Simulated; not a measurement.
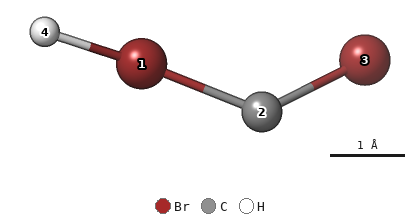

Fig. 1: The starting structure (ball-and-stick view, seen at a tilt; atoms are numbered from 1 in the order of the input). Bond lengths as drawn: Br–C 1.77 to 1.78 Å and Br–H 1.51 Å.

**Geometry relaxation of CHBr2 (charge +1)**

- system: CHBr2, charge +1
- method: RKS PBE-D4/def2-SVP

Figures and captions count atoms from 1; the log counts them from 0 in places.

### Input
```yaml
crystal:
  periodic: [false, false, false]
  atoms:
    - {symbol: Br, position_ang: [0.835082, -0.480645, 1.421364]}
    - {symbol: C, position_ang: [-0.067433, -0.101038, -0.059208]}
    - {symbol: Br, position_ang: [-0.156719, 1.497335, -0.825902]}
    - {symbol: H, position_ang: [1.770058, -1.273733, 2.302801]}
basis:
  gaussian: {orbitals: def2-SVP}
total_charge: 1
hamiltonian: {xc: pbe, dispersion: d4}
relax: {f_tol: 0.03, max_steps: 250}
```

Hardware: 2 threads of Intel Xeon @ 2.50GHz, 15 GiB of memory available, shared host.

Run as:
```bash
dft run in.yaml --threads 2 --pin off --events-out ev --progress --plain --max-ram 4352MiB
```

### The program's output
```
Functional definition: PBE
  name "PBE"
  cite "Perdew, Burke & Ernzerhof, Phys. Rev. Lett. 77, 3865 (1996) doi:10.1103/PhysRevLett.77.3865"
  parent pbe
  parameter kappa = 0.804
  parameter beta = 0.06672455060314922
  exchange = pbe_x(kappa = kappa, mu = beta*pi^2/3)
  correlation = pbe_c(beta = beta)
906 factors; their error is unknown
mean field evaluation 1: about -141080.3124 eV, gradient 6.4e1 eV
mean field evaluation 2: about -141019.7866 eV, gradient 1.3e2 eV
mean field evaluation 4: about -141075.2631 eV, gradient 6.3e1 eV
mean field evaluation 8: about -141091.3272 eV, gradient 4.6e-1 eV
mean field evaluation 16: about -141091.2155 eV, gradient 8.2e-4 eV
mean field -141091.21552759 eV, -5185.0065355783 hartree, gradient 5.4e-6 eV, S^2 0.000000; 1 other end points of the search recorded, 0 dependent functions left out
the calculation of the forces begins
reference -141091.21555178 eV, -5185.0065364673 hartree; 38, 38 occupied and 45, 45 virtual orbitals, 906 factors
relax step   1: F+E_penalty+E_count = -141091.30280947 eV  Δ(F+E_penalty+E_count) = +0.000e0 eV  max|allowed force component| = 4.937e0 eV/Å  Δτ_max = 0.0000 Å  (53 SCF iters, accepted)
these checks for a lower state are left out or cut short: starts, cluster_reference, orbital_swaps, neighbouring_geometries, increment
906 factors; their error is unknown
mean field evaluation 32: about -141092.2516 eV, gradient 3.6e-4 eV
mean field -141092.25159329 eV, -5185.0446102904 hartree, gradient 1.2e-5 eV, S^2 0.000000; 0 other end points of the search recorded, 0 dependent functions left out
the calculation of the forces begins
reference -141092.25161818 eV, -5185.0446112049 hartree; 38, 38 occupied and 45, 45 virtual orbitals, 906 factors
relax step   2: F+E_penalty+E_count = -141092.33707610 eV  Δ(F+E_penalty+E_count) = -1.034e0 eV  max|allowed force component| = 2.408e0 eV/Å  Δτ_max = 0.1984 Å  (36 SCF iters, accepted)
these checks for a lower state are left out or cut short: starts, cluster_reference, orbital_swaps, neighbouring_geometries, increment
906 factors; their error is unknown
mean field -141092.76012955 eV, -5185.0632986532 hartree, gradient 1.4e-5 eV, S^2 0.000000; 0 other end points of the search recorded, 0 dependent functions left out
the calculation of the forces begins
reference -141092.76015470 eV, -5185.0632995777 hartree; 38, 38 occupied and 45, 45 virtual orbitals, 906 factors
relax step   3: F+E_penalty+E_count = -141092.84329099 eV  Δ(F+E_penalty+E_count) = -5.062e-1 eV  max|allowed force component| = 1.630e0 eV/Å  Δτ_max = 0.1941 Å  (35 SCF iters, accepted)
these checks for a lower state are left out or cut short: starts, cluster_reference, orbital_swaps, neighbouring_geometries, increment
906 factors; their error is unknown
mean field -141093.16270948 eV, -5185.0780931928 hartree, gradient 2.4e-5 eV, S^2 0.000000; 0 other end points of the search recorded, 0 dependent functions left out
the calculation of the forces begins
reference -141093.16273520 eV, -5185.0780941381 hartree; 38, 38 occupied and 45, 45 virtual orbitals, 906 factors
relax step   4: F+E_penalty+E_count = -141093.24540416 eV  Δ(F+E_penalty+E_count) = -4.021e-1 eV  max|allowed force component| = 6.010e-1 eV/Å  Δτ_max = 0.2000 Å  (33 SCF iters, accepted)
these checks for a lower state are left out or cut short: starts, cluster_reference, orbital_swaps, neighbouring_geometries, increment
906 factors; their error is unknown
mean field -141093.28596025 eV, -5185.0826225749 hartree, gradient 1.2e-5 eV, S^2 0.000000; 0 other end points of the search recorded, 0 dependent functions left out
the calculation of the forces begins
reference -141093.28598584 eV, -5185.0826235154 hartree; 38, 38 occupied and 45, 45 virtual orbitals, 906 factors
relax step   5: F+E_penalty+E_count = -141093.36913237 eV  Δ(F+E_penalty+E_count) = -1.237e-1 eV  max|allowed force component| = 3.954e-1 eV/Å  Δτ_max = 0.1870 Å  (35 SCF iters, accepted)
these checks for a lower state are left out or cut short: starts, cluster_reference, orbital_swaps, neighbouring_geometries, increment
906 factors; their error is unknown
mean field evaluation 64: about -141093.3408 eV, gradient 1.6e-4 eV
mean field -141093.34076048 eV, -5185.0846364465 hartree, gradient 2.5e-5 eV, S^2 0.000000; 0 other end points of the search recorded, 0 dependent functions left out
the calculation of the forces begins
reference -141093.34078531 eV, -5185.0846373589 hartree; 38, 38 occupied and 45, 45 virtual orbitals, 906 factors
relax step   6: F+E_penalty+E_count = -141093.42481248 eV  Δ(F+E_penalty+E_count) = -5.568e-2 eV  max|allowed force component| = 4.360e-1 eV/Å  Δτ_max = 0.1953 Å  (33 SCF iters, accepted)
these checks for a lower state are left out or cut short: starts, cluster_reference, orbital_swaps, neighbouring_geometries, increment
906 factors; their error is unknown
mean field -141093.34660372 eV, -5185.0848511814 hartree, gradient 1.1e-5 eV, S^2 0.000000; 0 other end points of the search recorded, 0 dependent functions left out
the calculation of the forces begins
reference -141093.34662841 eV, -5185.0848520887 hartree; 38, 38 occupied and 45, 45 virtual orbitals, 906 factors
relax step   7: F+E_penalty+E_count = -141093.43135339 eV  Δ(F+E_penalty+E_count) = -6.541e-3 eV  max|allowed force component| = 6.011e-1 eV/Å  Δτ_max = 0.0913 Å  (35 SCF iters, accepted)
these checks for a lower state are left out or cut short: starts, cluster_reference, orbital_swaps, neighbouring_geometries, increment
906 factors; their error is unknown
mean field -141093.35536691 eV, -5185.0851732228 hartree, gradient 2.2e-5 eV, S^2 0.000000; 0 other end points of the search recorded, 0 dependent functions left out
the calculation of the forces begins
reference -141093.35539122 eV, -5185.0851741161 hartree; 38, 38 occupied and 45, 45 virtual orbitals, 906 factors
relax step   8: F+E_penalty+E_count = -141093.44110534 eV  Δ(F+E_penalty+E_count) = -9.752e-3 eV  max|allowed force component| = 4.699e-1 eV/Å  Δτ_max = 0.1132 Å  (30 SCF iters, accepted)
these checks for a lower state are left out or cut short: starts, cluster_reference, orbital_swaps, neighbouring_geometries, increment
906 factors; their error is unknown
mean field -141093.36450776 eV, -5185.0855091426 hartree, gradient 9.3e-6 eV, S^2 0.000000; 0 other end points of the search recorded, 0 dependent functions left out
the calculation of the forces begins
reference -141093.36453196 eV, -5185.0855100323 hartree; 38, 38 occupied and 45, 45 virtual orbitals, 906 factors
relax step   9: F+E_penalty+E_count = -141093.45056653 eV  Δ(F+E_penalty+E_count) = -9.461e-3 eV  max|allowed force component| = 1.228e-1 eV/Å  Δτ_max = 0.0293 Å  (29 SCF iters, accepted)
these checks for a lower state are left out or cut short: starts, cluster_reference, orbital_swaps, neighbouring_geometries, increment
906 factors; their error is unknown
mean field -141093.36601766 eV, -5185.0855646305 hartree, gradient 2.4e-5 eV, S^2 0.000000; 0 other end points of the search recorded, 0 dependent functions left out
the calculation of the forces begins
reference -141093.36604182 eV, -5185.0855655186 hartree; 38, 38 occupied and 45, 45 virtual orbitals, 906 factors
relax step  10: F+E_penalty+E_count = -141093.45193726 eV  Δ(F+E_penalty+E_count) = -1.371e-3 eV  max|allowed force component| = 1.639e-2 eV/Å  Δτ_max = 0.0184 Å  (29 SCF iters, accepted)
906 factors; their error is unknown
mean field evaluation 96: about -141093.4785 eV, gradient 8.5e-2 eV
```

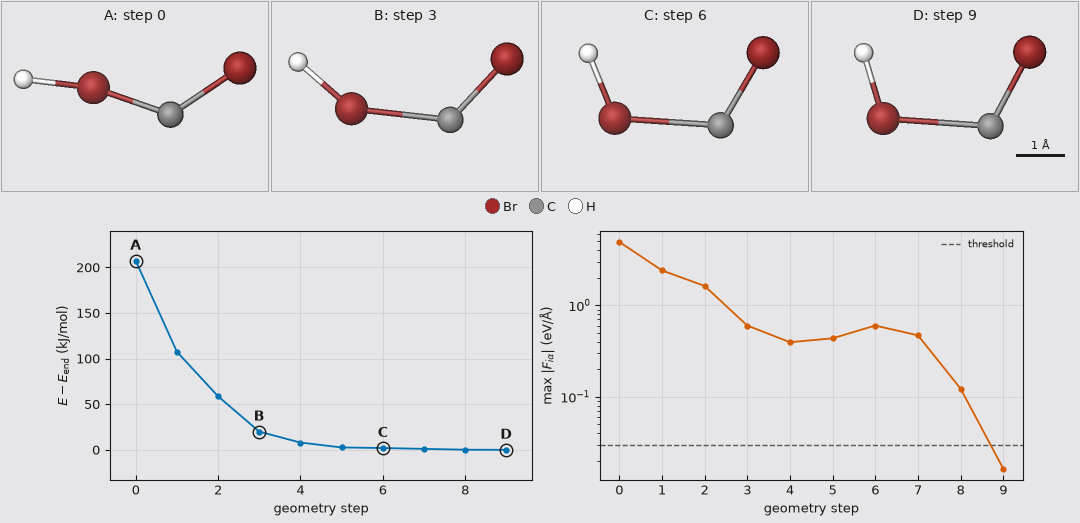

Fig. 2: Frames of the relaxation (ball-and-stick view, seen at a tilt) above the curves, on which the letters mark them (the first geometry is step 0 here and step 1 in the log).

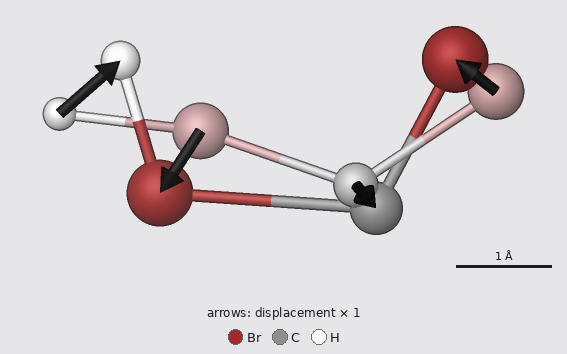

Fig. 3: Start (faint) and end (solid) with the displacements as black arrows, at true length (ball-and-stick view, seen at a tilt). The two geometries are laid on each other by the best rigid fit. Over 9 geometry steps the energy falls by 207.4 kJ/mol. Largest force component: 4.9 eV/Å at the start, 0.016 eV/Å at the end. The largest move after the best rigid fit is that of H4, 0.85 Å. By element the largest moves are H 0.85 Å, Br 0.79 Å, C 0.36 Å. Among the contacts that change: Br1–C2 1.775 → 2.286 Å, Br1–H4 1.510 → 1.459 Å, C2–Br3 1.775 → 1.785 Å. Among the angles that change: C2–Br1–H4 156.1° → 110.3°, Br1–C2–Br3 125.3° → 114.2°. (Atoms are counted from 1 in the order of the input.)

```
mean field -141093.36601766 eV, -5185.0855646305 hartree, gradient 2.4e-5 eV, S^2 0.000000; 1 other end points of the search recorded, 0 dependent functions left out
the calculation of the forces begins
reference -141093.36604182 eV, -5185.0855655186 hartree; 38, 38 occupied and 45, 45 virtual orbitals, 906 factors
Total energy: -141093.45196143 eV, -5185.0887230059 hartree
Atom 0 at     0.629055    -1.243294     1.526961 Å, force     0.003942    -0.011158     0.013041 eV/Å
Atom 1 at    -0.442675    -0.054230    -0.104940 Å, force     0.016388     0.014145     0.000647 eV/Å
Atom 2 at     0.364931     1.476298    -0.544117 Å, force    -0.011930     0.000100    -0.007814 eV/Å
Atom 3 at     1.829677    -0.536855     1.961152 Å, force    -0.008400    -0.003087    -0.005875 eV/Å
Dipole moment:     0.339176     0.185862     0.131359 e Å
```

### Trajectory as extended XYZ (Å, eV, eV/Å), 10 frames, from step=1 to step=10
```
4
Properties=species:S:1:pos:R:3:forces:R:3 step=1 energy=-141091.30281
Br    0.8351   -0.4806    1.4214    2.1191  -1.8376   4.6758
C    -0.0674   -0.1010   -0.0592   -3.5836   0.7333  -4.9369
Br   -0.1567    1.4973   -0.8259    0.4407   0.8674  -0.2689
H     1.7701   -1.2737    2.3028    1.0238   0.2369   0.5300
4
Properties=species:S:1:pos:R:3:forces:R:3 step=2 energy=-141092.33708
Br    0.7148   -0.6338    1.4592    0.9682  -2.4076   2.2129
C    -0.1953   -0.1048   -0.1320   -1.1159   1.9113  -1.7661
Br   -0.0547    1.5593   -0.8228    0.1674  -0.4724  -0.1551
H     1.9162   -1.1787    2.3347   -0.0198   0.9687  -0.2917
4
Properties=species:S:1:pos:R:3:forces:R:3 step=3 energy=-141092.84329
Br    0.6443   -0.8131    1.4825    1.2122  -1.5111   1.0039
C    -0.2544   -0.0520   -0.1377   -0.3684   1.6296  -0.5783
Br   -0.0048    1.5956   -0.8575    0.1184  -0.9469   0.2304
H     1.9958   -1.0886    2.3516   -0.9622   0.8284  -0.6560
4
Properties=species:S:1:pos:R:3:forces:R:3 step=4 energy=-141093.24540
Br    0.7215   -0.9904    1.4312    0.0755  -0.6010   0.5038
C    -0.3545    0.0190   -0.0793   -0.0615   0.3492  -0.3141
Br    0.0821    1.5601   -0.8412    0.0484  -0.0700   0.0981
H     1.9319   -0.9467    2.3284   -0.0624   0.3219  -0.2878
4
Properties=species:S:1:pos:R:3:forces:R:3 step=5 energy=-141093.36913
Br    0.6700   -1.1067    1.4590    0.3606  -0.0932   0.3954
C    -0.4009    0.0042   -0.0909   -0.1386  -0.0617  -0.1016
Br    0.1874    1.5376   -0.7509    0.1252   0.1106   0.0387
H     1.9245   -0.7932    2.2219   -0.3473   0.0444  -0.3325
4
Properties=species:S:1:pos:R:3:forces:R:3 step=6 energy=-141093.42481
Br    0.6734   -1.2256    1.4707    0.3579   0.1687   0.3062
C    -0.4710    0.0021   -0.0929    0.0551  -0.0886   0.0100
Br    0.2978    1.5010   -0.6541    0.0230   0.0832   0.0144
H     1.8808   -0.6355    2.1153   -0.4360  -0.1633  -0.3306
4
Properties=species:S:1:pos:R:3:forces:R:3 step=7 energy=-141093.43135
Br    0.6078   -1.2080    1.5258    0.6011   0.2691   0.2140
C    -0.4246   -0.0555   -0.1177    0.0609   0.2825  -0.1108
Br    0.3174    1.5083   -0.5990   -0.0813  -0.3145   0.1301
H     1.8804   -0.6029    2.0300   -0.5808  -0.2370  -0.2333
4
Properties=species:S:1:pos:R:3:forces:R:3 step=8 energy=-141093.44111
Br    0.6370   -1.2715    1.5104    0.4339   0.3443   0.1667
C    -0.4645   -0.0417   -0.0966    0.1232   0.0785  -0.0042
Br    0.3767    1.4720   -0.5495   -0.0872  -0.1025   0.0323
H     1.8317   -0.5170    1.9747   -0.4699  -0.3203  -0.1948
4
Properties=species:S:1:pos:R:3:forces:R:3 step=9 energy=-141093.45057
Br    0.6325   -1.2426    1.5089    0.0880   0.0230   0.0795
C    -0.4451   -0.0487   -0.0925   -0.0612  -0.0939  -0.0030
Br    0.3653    1.4694   -0.5505    0.0489   0.1228  -0.0345
H     1.8283   -0.5362    1.9730   -0.0757  -0.0520  -0.0421
4
Properties=species:S:1:pos:R:3:forces:R:3 step=10 energy=-141093.45194
Br    0.6291   -1.2433    1.5270    0.0039  -0.0112   0.0130
C    -0.4427   -0.0542   -0.1049    0.0164   0.0141   0.0006
Br    0.3649    1.4763   -0.5441   -0.0119   0.0001  -0.0078
H     1.8297   -0.5369    1.9612   -0.0084  -0.0031  -0.0059
```

### Key numbers

```tsv
quantity	value
outcome	converged
total energy	−141093.4520 eV
mean-field energy	−141093.3660 eV
dispersion energy	−0.0859 eV
SCF solution under orbital rotations	stable
largest force (length of the vector) at the end	0.022 eV/Å
wall time	11 s (CPU time 20 s)
peak memory	0.15 GiB
```
